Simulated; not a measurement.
# How the magnetic order of CoRh₂O₄ melts

CoRh₂O₄ (space group Fd3̄m, No. 227), with a = 8.504 Å. Classical Heisenberg spins (432 of them), simulated by Monte Carlo with exchange couplings computed with PBE with a Hubbard term (U − J = 3.5 eV on Co and 2.0 eV on Rh, a chosen value on which the result depends).

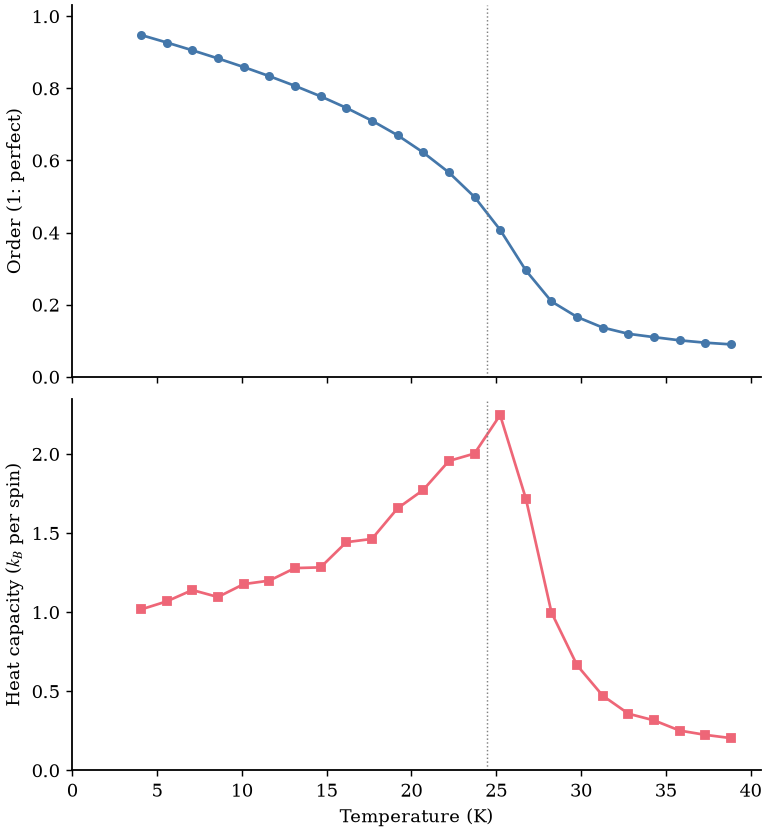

The heat capacity peaks near 24.5 K, where the antiferromagnetic order breaks down; the grid of temperatures makes this uncertain by some 1.5 K. Mean-field theory with the same couplings puts the transition at 33 K, about 30 % higher, because it leaves out the fluctuations of neighbouring spins. Couplings and temperature belong to the order that was computed; the real material may order differently. Above the peak a little order remains because the simulated piece of crystal is finite, and the scatter of the points is statistical. Towards low temperature the heat capacity tends to one k_B per spin, not to zero: the spins are classical vectors.

The run (SCF, exchange couplings and bands, from a saved state, PBE+U, spin-polarised, CoRh2O4, 14 atoms, k-mesh 6×6×6, cutoff 420 eV) took 9.8 min on 4 threads of Arm Neoverse V1, shared host. The earlier runs whose files it reads are not counted.
